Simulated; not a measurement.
# Magnetic state of Gd2CuO4 from several starts, part 2 of 3

Does Gd2CuO4 prefer parallel or opposed moments?

Plane-wave spin-polarised DFT; first run at LDA with U = 6 eV on Cu d and U = 6 eV on Gd f; each input names its own settings.

So far. Step 2 (Run 1 (ferro +++)): The run ends ferromagnetic, with moments up to 6.84 μB; some typed moments fell under 0.15 μB. Step 3 (Order 2, typed as ferri ++−): The run ends ferromagnetic, with moments up to 6.84 μB; some typed moments fell under 0.15 μB.

## Step 4: Order 3, typed as antiferro q=(0,1/2,0) +−+−+−

Level of this step: LDA with U = 6 eV on Gd f and U = 6 eV on Cu d; plane-wave spin-polarised DFT, collinear, default PAW files, self-consistent single point.

Wavevectors q are in fractions of the reciprocal vectors of the first cell as typed.

The shells start from the occupation matrices of the lowest run so far, in the hope that the orders share one orbital state.

This order needs a doubled cell of 14 atoms.

Contents of input.yaml:

```yaml
crystal:
  lattice:
    - [-1.945, 1.945, 5.9]
    - [3.89, -3.89, 11.8]
    - [1.945, 1.945, -5.9]
  atoms:
    - { symbol: Gd, position: [0.35, 0.175, 0.0], spin: 7.0 }
    - { symbol: Gd, position: [0.35, 0.675, 0.0], spin: -7.0 }
    - { symbol: Gd, position: [0.65, 0.325, 0.0], spin: 7.0 }
    - { symbol: Gd, position: [0.65, 0.825, 0.0], spin: -7.0 }
    - { symbol: Cu, position: [0.0, 0.0, 0.0], spin: 1.0 }
    - { symbol: Cu, position: [0.0, 0.5, 0.0], spin: -1.0 }
    - { symbol: O, position: [0.75, 0.125, 0.5] }
    - { symbol: O, position: [0.75, 0.625, 0.5] }
    - { symbol: O, position: [0.25, 0.375, 0.5] }
    - { symbol: O, position: [0.25, 0.875, 0.5] }
    - { symbol: O, position: [0.5, 0.0, 0.5] }
    - { symbol: O, position: [0.5, 0.5, 0.5] }
    - { symbol: O, position: [0.0, 0.25, 0.5] }
    - { symbol: O, position: [0.0, 0.75, 0.5] }
magnetization:
  spin_polarized: true
kpoints:
  mp_grid: { grid: [10, 5, 10] }
hamiltonian:
  xc: lda
  hubbard:
    occupation_matrices:
      a0_more:
        matrix:
          - [0.998, 0.0, 0.0, 0.0, 0.0, 0.0, 0.0]
          - [0.0, 0.998, 0.0, 0.0, 0.0, 0.0, 0.0]
          - [0.0, 0.0, 0.998, 0.0, 0.0, 0.0, 0.0]
          - [0.0, 0.0, 0.0, 0.998, 0.0, 0.0, 0.0]
          - [0.0, 0.0, 0.0, 0.0, 0.998, 0.0, 0.0]
          - [0.0, 0.0, 0.0, 0.0, 0.0, 0.998, 0.0]
          - [0.0, 0.0, 0.0, 0.0, 0.0, 0.0, 0.998]
      a0_less:
        matrix:
          - [0.0067, 0.0, 0.0, 0.0, 0.0, 0.0, 0.0]
          - [0.0, 0.0071, 0.0, 0.0, 0.0, 0.0002, 0.0]
          - [0.0, 0.0, 0.0071, 0.0, 0.0, 0.0, -0.0002]
          - [0.0, 0.0, 0.0, 0.0234, 0.0, 0.0, 0.0]
          - [0.0, 0.0, 0.0, 0.0, 0.0054, 0.0, 0.0]
          - [0.0, 0.0002, 0.0, 0.0, 0.0, 0.009, 0.0]
          - [0.0, 0.0, -0.0002, 0.0, 0.0, 0.0, 0.009]
      a1_more:
        matrix:
          - [0.998, 0.0, 0.0, 0.0, 0.0, 0.0, 0.0]
          - [0.0, 0.998, 0.0, 0.0, 0.0, 0.0, 0.0]
          - [0.0, 0.0, 0.998, 0.0, 0.0, 0.0, 0.0]
          - [0.0, 0.0, 0.0, 0.998, 0.0, 0.0, 0.0]
          - [0.0, 0.0, 0.0, 0.0, 0.998, 0.0, 0.0]
          - [0.0, 0.0, 0.0, 0.0, 0.0, 0.998, 0.0]
          - [0.0, 0.0, 0.0, 0.0, 0.0, 0.0, 0.998]
      a1_less:
        matrix:
          - [0.0067, 0.0, 0.0, 0.0, 0.0, 0.0, 0.0]
          - [0.0, 0.0071, 0.0, 0.0, 0.0, 0.0002, 0.0]
          - [0.0, 0.0, 0.0071, 0.0, 0.0, 0.0, -0.0002]
          - [0.0, 0.0, 0.0, 0.0234, 0.0, 0.0, 0.0]
          - [0.0, 0.0, 0.0, 0.0, 0.0054, 0.0, 0.0]
          - [0.0, 0.0002, 0.0, 0.0, 0.0, 0.009, 0.0]
          - [0.0, 0.0, -0.0002, 0.0, 0.0, 0.0, 0.009]
      a2_more:
        matrix:
          - [0.9739, 0.0, 0.0, 0.0, 0.0]
          - [0.0, 0.9955, 0.0, 0.0, 0.0]
          - [0.0, 0.0, 0.9955, 0.0, 0.0]
          - [0.0, 0.0, 0.0, 0.8132, 0.0]
          - [0.0, 0.0, 0.0, 0.0, 0.9967]
      a2_less:
        matrix:
          - [0.9739, 0.0, 0.0, 0.0, 0.0]
          - [0.0, 0.9955, 0.0, 0.0, 0.0]
          - [0.0, 0.0, 0.9955, 0.0, 0.0]
          - [0.0, 0.0, 0.0, 0.8129, 0.0]
          - [0.0, 0.0, 0.0, 0.0, 0.9967]
    sites:
      - { site: 0, l: f, u_eff: 6.0, starting_ns: [{ spin: up, occupation_matrix: a0_more }, { spin: down, occupation_matrix: a0_less }] }
      - { site: 1, l: f, u_eff: 6.0, starting_ns: [{ spin: up, occupation_matrix: a0_less }, { spin: down, occupation_matrix: a0_more }] }
      - { site: 2, l: f, u_eff: 6.0, starting_ns: [{ spin: up, occupation_matrix: a1_more }, { spin: down, occupation_matrix: a1_less }] }
      - { site: 3, l: f, u_eff: 6.0, starting_ns: [{ spin: up, occupation_matrix: a1_less }, { spin: down, occupation_matrix: a1_more }] }
      - { site: 4, l: d, u_eff: 6.0, starting_ns: [{ spin: up, occupation_matrix: a2_more }, { spin: down, occupation_matrix: a2_less }] }
      - { site: 5, l: d, u_eff: 6.0, starting_ns: [{ spin: up, occupation_matrix: a2_less }, { spin: down, occupation_matrix: a2_more }] }
    projectors: ortho-atomic
scf:
  occupations: { method: fermi_dirac, width: 0.05 }
  lower_state_search: "off"
checkpoint:
  write: ground.run
  compress: false
  write_wavefunctions: false
  write_every: 100000
```

Launch:

```console
$ dft run input.yaml --threads 4 --pin off --max-ram 8192MiB --backend cpu --events-out ev --progress --plain --runs-dir out
```

Numbers of over 12 decimals in the logs are rounded to 6 here.

Output:

```text
[...]
Crystal: 14 atoms, lattice volume = 178.559 Å³
Basis set: ecut = 420 eV, 3501 PW (Γ), FFT grids on a1+a3, a2+2a3, a3
Bands: 113, of which v1, the nominal top of the filled ones, is band 79 counted from 1 (78 counted from 0)
Symmetry: 2 space group operations
[...]
k-points: 141 of 500 (time reversal used)
[...]
Free energy (F): -54075.034990 eV
[...]
Internal energy: -54075.020959 eV  (E = F + TS)
E sigma→0 (E₀):  -54075.027974 eV
Entropy (-TS):   -0.014031 eV (-1.002 meV/atom)
Fermi energy:    11.692656 eV
[...]
--- Specified on-site occupations, and those of the state reported ---
  electrons in the specified blocks: 47.3134 specified, 47.3372 found
[...]
and 4 further, of a largest change up to 0.0001
Occupation matrices written to <dir>
[key lines of the parts left out:]
SCF converged after 18 iterations
Magnetization: 0.0000 μB (79.0000 up, 79.0000 down)
```

The job ended after 4.7 min (4 threads of Arm Neoverse N1, shared host; peak memory 3.9 GiB).

Site moment by atom:

| atom | site moment (μB) |
| --- | --- |
| Gd1 | 6.84 |
| Gd2 | -6.84 |
| Gd3 | 6.84 |
| Gd4 | -6.84 |
| Cu5 | 0.00 |
| Cu6 | 0.00 |
| O7 | -0.02 |
| O8 | 0.02 |
| O9 | -0.02 |
| O10 | 0.02 |
| O11 | 0.00 |
| O12 | 0.00 |
| O13 | -0.01 |
| O14 | 0.01 |

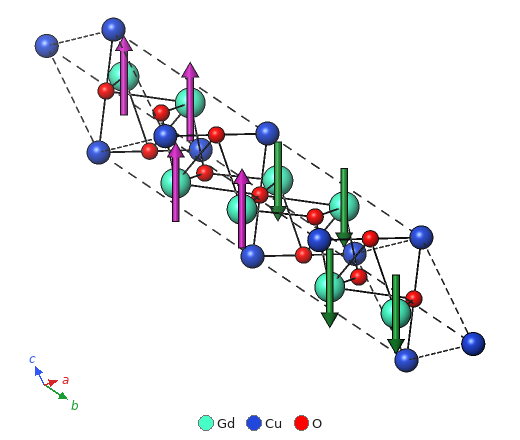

Site moment as arrows, the longest 6.84 μB. Up and down stand for the sign. Arrows give size and sign along the axis of quantisation, drawn up and down the page. The two directions have two colours. Bonds to atoms that aren't drawn are left out. Some periodic images of atoms are drawn too.

The run ends antiferromagnetic, with moments up to 6.84 μB; some typed moments fell under 0.15 μB, 0.229 meV an atom below the first run in free energy.

## Step 5: Start 4: antiferro q=(0,0,1/2) +−+−−+

The density is converged from the given moments; the state reached depends on that start.

The shells start from the occupation matrices of the lowest run so far, in the hope that the orders share one orbital state.

The cell is doubled to 14 atoms to hold this order.

This run holds the same structure in another cell (b 13.019 → 6.510 Å, c 6.510 → 13.019 Å).

Contents of input.yaml:

```yaml
crystal:
  lattice:
    - [-1.945, 1.945, 5.9]
    - [1.945, -1.945, 5.9]
    - [3.89, 3.89, -11.8]
  atoms:
    - { symbol: Gd, position: [0.35, 0.35, 0.0], spin: 7.0 }
    - { symbol: Gd, position: [0.35, 0.35, 0.5], spin: -7.0 }
    - { symbol: Gd, position: [0.65, 0.65, 0.0], spin: 7.0 }
    - { symbol: Gd, position: [0.65, 0.65, 0.5], spin: -7.0 }
    - { symbol: Cu, position: [0.0, 0.0, 0.0], spin: -1.0 }
    - { symbol: Cu, position: [0.0, 0.0, 0.5], spin: 1.0 }
    - { symbol: O, position: [0.75, 0.25, 0.25] }
    - { symbol: O, position: [0.75, 0.25, 0.75] }
    - { symbol: O, position: [0.25, 0.75, 0.25] }
    - { symbol: O, position: [0.25, 0.75, 0.75] }
    - { symbol: O, position: [0.5, 0.0, 0.25] }
    - { symbol: O, position: [0.5, 0.0, 0.75] }
    - { symbol: O, position: [0.0, 0.5, 0.25] }
    - { symbol: O, position: [0.0, 0.5, 0.75] }
magnetization:
  spin_polarized: true
kpoints:
  mp_grid: { grid: [10, 10, 5] }
hamiltonian:
  xc: lda
  hubbard:
    occupation_matrices:
      a0_more:
        matrix:
          - [0.998, 0.0, 0.0, 0.0, 0.0, 0.0, 0.0]
          - [0.0, 0.998, 0.0, 0.0, 0.0, 0.0, 0.0]
          - [0.0, 0.0, 0.998, 0.0, 0.0, 0.0, 0.0]
          - [0.0, 0.0, 0.0, 0.998, 0.0, 0.0, 0.0]
          - [0.0, 0.0, 0.0, 0.0, 0.998, 0.0, 0.0]
          - [0.0, 0.0, 0.0, 0.0, 0.0, 0.998, 0.0]
          - [0.0, 0.0, 0.0, 0.0, 0.0, 0.0, 0.998]
      a0_less:
        matrix:
          - [0.0067, 0.0, 0.0, 0.0, 0.0, 0.0, 0.0]
          - [0.0, 0.0071, 0.0, -0.0001, 0.0, 0.0002, 0.0]
          - [0.0, 0.0, 0.0071, 0.0, 0.0, 0.0, -0.0002]
          - [0.0, -0.0001, 0.0, 0.0235, 0.0, 0.0, 0.0]
          - [0.0, 0.0, 0.0, 0.0, 0.0054, 0.0, 0.0]
          - [0.0, 0.0002, 0.0, 0.0, 0.0, 0.009, 0.0]
          - [0.0, 0.0, -0.0002, 0.0, 0.0, 0.0, 0.0091]
      a1_more:
        matrix:
          - [0.998, 0.0, 0.0, 0.0, 0.0, 0.0, 0.0]
          - [0.0, 0.998, 0.0, 0.0, 0.0, 0.0, 0.0]
          - [0.0, 0.0, 0.998, 0.0, 0.0, 0.0, 0.0]
          - [0.0, 0.0, 0.0, 0.998, 0.0, 0.0, 0.0]
          - [0.0, 0.0, 0.0, 0.0, 0.998, 0.0, 0.0]
          - [0.0, 0.0, 0.0, 0.0, 0.0, 0.998, 0.0]
          - [0.0, 0.0, 0.0, 0.0, 0.0, 0.0, 0.998]
      a1_less:
        matrix:
          - [0.0067, 0.0, 0.0, 0.0, 0.0, 0.0, 0.0]
          - [0.0, 0.0071, 0.0, -0.0001, 0.0, 0.0002, 0.0]
          - [0.0, 0.0, 0.0071, 0.0, 0.0, 0.0, -0.0002]
          - [0.0, -0.0001, 0.0, 0.0235, 0.0, 0.0, 0.0]
          - [0.0, 0.0, 0.0, 0.0, 0.0054, 0.0, 0.0]
          - [0.0, 0.0002, 0.0, 0.0, 0.0, 0.009, 0.0]
          - [0.0, 0.0, -0.0002, 0.0, 0.0, 0.0, 0.0091]
      a2_more:
        matrix:
          - [0.974, 0.0, 0.0, 0.0, 0.0]
          - [0.0, 0.9956, 0.0, 0.0, 0.0]
          - [0.0, 0.0, 0.9956, 0.0, 0.0]
          - [0.0, 0.0, 0.0, 0.8122, 0.0]
          - [0.0, 0.0, 0.0, 0.0, 0.9967]
      a2_less:
        matrix:
          - [0.974, 0.0, 0.0, 0.0, 0.0]
          - [0.0, 0.9956, 0.0, 0.0, 0.0]
          - [0.0, 0.0, 0.9956, 0.0, 0.0]
          - [0.0, 0.0, 0.0, 0.8121, 0.0]
          - [0.0, 0.0, 0.0, 0.0, 0.9967]
    sites:
      - { site: 0, l: f, u_eff: 6.0, starting_ns: [{ spin: up, occupation_matrix: a0_more }, { spin: down, occupation_matrix: a0_less }] }
      - { site: 1, l: f, u_eff: 6.0, starting_ns: [{ spin: up, occupation_matrix: a0_less }, { spin: down, occupation_matrix: a0_more }] }
      - { site: 2, l: f, u_eff: 6.0, starting_ns: [{ spin: up, occupation_matrix: a1_more }, { spin: down, occupation_matrix: a1_less }] }
      - { site: 3, l: f, u_eff: 6.0, starting_ns: [{ spin: up, occupation_matrix: a1_less }, { spin: down, occupation_matrix: a1_more }] }
      - { site: 4, l: d, u_eff: 6.0, starting_ns: [{ spin: up, occupation_matrix: a2_less }, { spin: down, occupation_matrix: a2_more }] }
      - { site: 5, l: d, u_eff: 6.0, starting_ns: [{ spin: up, occupation_matrix: a2_more }, { spin: down, occupation_matrix: a2_less }] }
    projectors: ortho-atomic
scf:
  occupations: { method: fermi_dirac, width: 0.05 }
  lower_state_search: "off"
checkpoint:
  write: ground.run
  compress: false
  write_wavefunctions: false
  write_every: 100000
```

Output:

```text
[...]
Free energy (F): -54075.094035 eV
[...]
Internal energy: -54075.089464 eV  (E = F + TS)
E sigma→0 (E₀):  -54075.091750 eV
Entropy (-TS):   -0.004570 eV (-0.326 meV/atom)
Fermi energy:    11.822332 eV
[...]
--- Specified on-site occupations, and those of the state reported ---
  electrons in the specified blocks: 47.3118 specified, 47.1643 found
[...]
and 4 further, of a largest change up to 0.0002
Occupation matrices written to <dir>
[key lines of the parts left out:]
SCF converged after 24 iterations
Magnetization: 0.0000 μB (79.0000 up, 79.0000 down)
```

Run time: 5.6 min. Hardware: 4 threads; peak memory 6.3 GiB.

The program warns that the typed orbital occupations were not kept in this run.

The run ends antiferromagnetic, with moments up to 6.84 μB, 4.45 meV an atom below the first run in free energy.

## Step 6: Start 5: antiferro q=(1/2,1/2,1/2) +−+−+−

The shells start from the occupation matrices of the lowest run so far, in the hope that the orders share one orbital state.

This order needs a doubled cell of 14 atoms.

This run holds the same structure in another cell (a 6.510 → 13.019 Å, b 6.510 → 11.800 Å, c 13.019 → 3.890 Å, α 145.2 → 90.0°, β 145.2 → 72.6°, γ 50.0 → 25.0°).

Contents of input.yaml:

```yaml
crystal:
  lattice:
    - [-3.89, 3.89, 11.8]
    - [0.0, 0.0, 11.8]
    - [0.0, 3.89, 0.0]
  atoms:
    - { symbol: Gd, position: [0.0, 0.35, 0.0], spin: 7.0 }
    - { symbol: Gd, position: [0.5, 0.35, 0.0], spin: -7.0 }
    - { symbol: Gd, position: [0.0, 0.65, 0.0], spin: 7.0 }
    - { symbol: Gd, position: [0.5, 0.65, 0.0], spin: -7.0 }
    - { symbol: Cu, position: [0.0, 0.0, 0.0], spin: 1.0 }
    - { symbol: Cu, position: [0.5, 0.0, 0.0], spin: -1.0 }
    - { symbol: O, position: [0.0, 0.25, 0.5] }
    - { symbol: O, position: [0.5, 0.25, 0.5] }
    - { symbol: O, position: [0.5, 0.75, 0.5] }
    - { symbol: O, position: [0.0, 0.75, 0.5] }
    - { symbol: O, position: [0.0, 0.0, 0.5] }
    - { symbol: O, position: [0.5, 0.0, 0.5] }
    - { symbol: O, position: [0.5, 0.5, 0.5] }
    - { symbol: O, position: [0.0, 0.5, 0.5] }
magnetization:
  spin_polarized: true
kpoints:
  mp_grid: { grid: [5, 10, 10] }
hamiltonian:
  xc: lda
  hubbard:
    occupation_matrices:
      a0_more:
        matrix:
          - [0.998, 0.0, 0.0, 0.0, 0.0, 0.0, 0.0]
          - [0.0, 0.998, 0.0, 0.0, 0.0, 0.0, 0.0]
          - [0.0, 0.0, 0.998, 0.0, 0.0, 0.0, 0.0]
          - [0.0, 0.0, 0.0, 0.998, 0.0, 0.0, 0.0]
          - [0.0, 0.0, 0.0, 0.0, 0.998, 0.0, 0.0]
          - [0.0, 0.0, 0.0, 0.0, 0.0, 0.998, 0.0]
          - [0.0, 0.0, 0.0, 0.0, 0.0, 0.0, 0.998]
      a0_less:
        matrix:
          - [0.0067, 0.0, 0.0, 0.0, 0.0, 0.0, 0.0]
          - [0.0, 0.0072, 0.0, 0.0, 0.0, 0.0002, 0.0]
          - [0.0, 0.0, 0.0072, 0.0, 0.0, 0.0, -0.0002]
          - [0.0, 0.0, 0.0, 0.0236, 0.0, 0.0, 0.0]
          - [0.0, 0.0, 0.0, 0.0, 0.0054, 0.0, 0.0]
          - [0.0, 0.0002, 0.0, 0.0, 0.0, 0.0091, 0.0]
          - [0.0, 0.0, -0.0002, 0.0, 0.0, 0.0, 0.0091]
      a1_more:
        matrix:
          - [0.998, 0.0, 0.0, 0.0, 0.0, 0.0, 0.0]
          - [0.0, 0.998, 0.0, 0.0, 0.0, 0.0, 0.0]
          - [0.0, 0.0, 0.998, 0.0, 0.0, 0.0, 0.0]
          - [0.0, 0.0, 0.0, 0.998, 0.0, 0.0, 0.0]
          - [0.0, 0.0, 0.0, 0.0, 0.998, 0.0, 0.0]
          - [0.0, 0.0, 0.0, 0.0, 0.0, 0.998, 0.0]
          - [0.0, 0.0, 0.0, 0.0, 0.0, 0.0, 0.998]
      a1_less:
        matrix:
          - [0.0067, 0.0, 0.0, 0.0, 0.0, 0.0, 0.0]
          - [0.0, 0.0072, 0.0, 0.0, 0.0, 0.0002, 0.0]
          - [0.0, 0.0, 0.0072, 0.0, 0.0, 0.0, -0.0002]
          - [0.0, 0.0, 0.0, 0.0236, 0.0, 0.0, 0.0]
          - [0.0, 0.0, 0.0, 0.0, 0.0054, 0.0, 0.0]
          - [0.0, 0.0002, 0.0, 0.0, 0.0, 0.0091, 0.0]
          - [0.0, 0.0, -0.0002, 0.0, 0.0, 0.0, 0.0091]
      a2_more:
        matrix:
          - [0.9777, 0.0, 0.0, 0.0, 0.0001]
          - [0.0, 0.9962, 0.0001, 0.0, 0.0]
          - [0.0, 0.0001, 0.9962, 0.0, 0.0]
          - [0.0, 0.0, 0.0, 0.9578, 0.0]
          - [0.0001, 0.0, 0.0, 0.0, 0.997]
      a2_less:
        matrix:
          - [0.9756, 0.0, 0.0, 0.0, -0.0001]
          - [0.0, 0.9959, -0.0001, 0.0, 0.0]
          - [0.0, -0.0001, 0.9959, 0.0, 0.0]
          - [0.0, 0.0, 0.0, 0.5715, 0.0]
          - [-0.0001, 0.0, 0.0, 0.0, 0.997]
    sites:
      - { site: 0, l: f, u_eff: 6.0, starting_ns: [{ spin: up, occupation_matrix: a0_more }, { spin: down, occupation_matrix: a0_less }] }
      - { site: 1, l: f, u_eff: 6.0, starting_ns: [{ spin: up, occupation_matrix: a0_less }, { spin: down, occupation_matrix: a0_more }] }
      - { site: 2, l: f, u_eff: 6.0, starting_ns: [{ spin: up, occupation_matrix: a1_more }, { spin: down, occupation_matrix: a1_less }] }
      - { site: 3, l: f, u_eff: 6.0, starting_ns: [{ spin: up, occupation_matrix: a1_less }, { spin: down, occupation_matrix: a1_more }] }
      - { site: 4, l: d, u_eff: 6.0, starting_ns: [{ spin: up, occupation_matrix: a2_more }, { spin: down, occupation_matrix: a2_less }] }
      - { site: 5, l: d, u_eff: 6.0, starting_ns: [{ spin: up, occupation_matrix: a2_less }, { spin: down, occupation_matrix: a2_more }] }
    projectors: ortho-atomic
scf:
  occupations: { method: fermi_dirac, width: 0.05 }
  lower_state_search: "off"
checkpoint:
  write: ground.run
  compress: false
  write_wavefunctions: false
  write_every: 100000
```

Output:

```text
[...]
Crystal: 14 atoms, lattice volume = 178.559 Å³
Basis set: ecut = 420 eV, 3527 PW (Γ)
Bands: 113, of which v1, the nominal top of the filled ones, is band 79 counted from 1 (78 counted from 0)
Symmetry: 8 space group operations
k-points: 93 of 500
[...]
Starting moments: Σ|m| = 30 μB on 6 of 14 sites
[...]
Free energy (F): -54075.039207 eV
[...]
Internal energy: -54075.025653 eV  (E = F + TS)
E sigma→0 (E₀):  -54075.032430 eV
Entropy (-TS):   -0.013555 eV (-0.968 meV/atom)
Fermi energy:    11.703011 eV
[...]
--- Specified on-site occupations, and those of the state reported ---
  electrons in the specified blocks: 47.1388 specified, 47.3393 found
[...]
and 4 further, of a largest change up to 0.0000
Occupation matrices written to <dir>
[key lines of the parts left out:]
SCF converged after 30 iterations
Magnetization: 0.0000 μB (79.0000 up, 79.0000 down)
```

Run time: 2.8 min. Hardware: 4 threads; peak memory 3 GiB; 11 min of CPU time.

The run ends antiferromagnetic, with moments up to 6.84 μB; some typed moments fell under 0.15 μB, 0.531 meV an atom below the first run in free energy.

## Step 7: Order 6, typed as antiferro q=(1/2,1/2,1/2) +−+−−+

To compare like with like, the orbital state of the lowest run so far is carried over.

The cell is doubled to 14 atoms to hold this order.

input.yaml, as its differences from that of step 6:

```diff
@@ -10,4 +10,4 @@
     - { symbol: Gd, position: [0.5, 0.65, 0.0], spin: -7.0 }
-    - { symbol: Cu, position: [0.0, 0.0, 0.0], spin: 1.0 }
-    - { symbol: Cu, position: [0.5, 0.0, 0.0], spin: -1.0 }
+    - { symbol: Cu, position: [0.0, 0.0, 0.0], spin: -1.0 }
+    - { symbol: Cu, position: [0.5, 0.0, 0.0], spin: 1.0 }
     - { symbol: O, position: [0.0, 0.25, 0.5] }
@@ -83,4 +83,4 @@
       - { site: 3, l: f, u_eff: 6.0, starting_ns: [{ spin: up, occupation_matrix: a1_less }, { spin: down, occupation_matrix: a1_more }] }
-      - { site: 4, l: d, u_eff: 6.0, starting_ns: [{ spin: up, occupation_matrix: a2_more }, { spin: down, occupation_matrix: a2_less }] }
-      - { site: 5, l: d, u_eff: 6.0, starting_ns: [{ spin: up, occupation_matrix: a2_less }, { spin: down, occupation_matrix: a2_more }] }
+      - { site: 4, l: d, u_eff: 6.0, starting_ns: [{ spin: up, occupation_matrix: a2_less }, { spin: down, occupation_matrix: a2_more }] }
+      - { site: 5, l: d, u_eff: 6.0, starting_ns: [{ spin: up, occupation_matrix: a2_more }, { spin: down, occupation_matrix: a2_less }] }
     projectors: ortho-atomic
```

Output:

```text
[...]
Crystal: 14 atoms, lattice volume = 178.559 Å³
Basis set: ecut = 420 eV, 3527 PW (Γ)
Bands: 113, of which v1, the nominal top of the filled ones, is band 79 counted from 1 (78 counted from 0)
Symmetry: 8 space group operations
k-points: 93 of 500
[...]
Starting moments: Σ|m| = 30 μB on 6 of 14 sites
[...]
Free energy (F): -54075.039207 eV
[...]
Internal energy: -54075.025655 eV  (E = F + TS)
E sigma→0 (E₀):  -54075.032431 eV
Entropy (-TS):   -0.013552 eV (-0.968 meV/atom)
Fermi energy:    11.703066 eV
[...]
--- Specified on-site occupations, and those of the state reported ---
  electrons in the specified blocks: 47.1388 specified, 47.3393 found
[...]
and 4 further, of a largest change up to 0.0000
Occupation matrices written to <dir>
[key lines of the parts left out:]
SCF converged after 24 iterations
Magnetization: 0.0000 μB (79.0000 up, 79.0000 down)
```

It took 2.3 min on 4 threads; peak memory 3 GiB; 9.2 min of CPU time.

The run ends antiferromagnetic, with moments up to 6.84 μB; some typed moments fell under 0.15 μB, 0.531 meV an atom below the first run in free energy.

(Continued in part 3 of 3.)

[Logs and program files are shortened in this print: banners, set-up blocks, solver, clock and traceback lines can be left out without a mark of their own.]

[Logs are printed without paths, hosts, clocks, repeated set-up lines and the standing remarks that a program may print on its own settings, such as how far it seeks lower states.]

[Hosts, paths, dates, database ids (printed as entryN), source tags and the programs' standing remarks are cut or masked in the printed files.]

[Where a cell is said to come from a database of computed structures, the database is the Materials Project.]
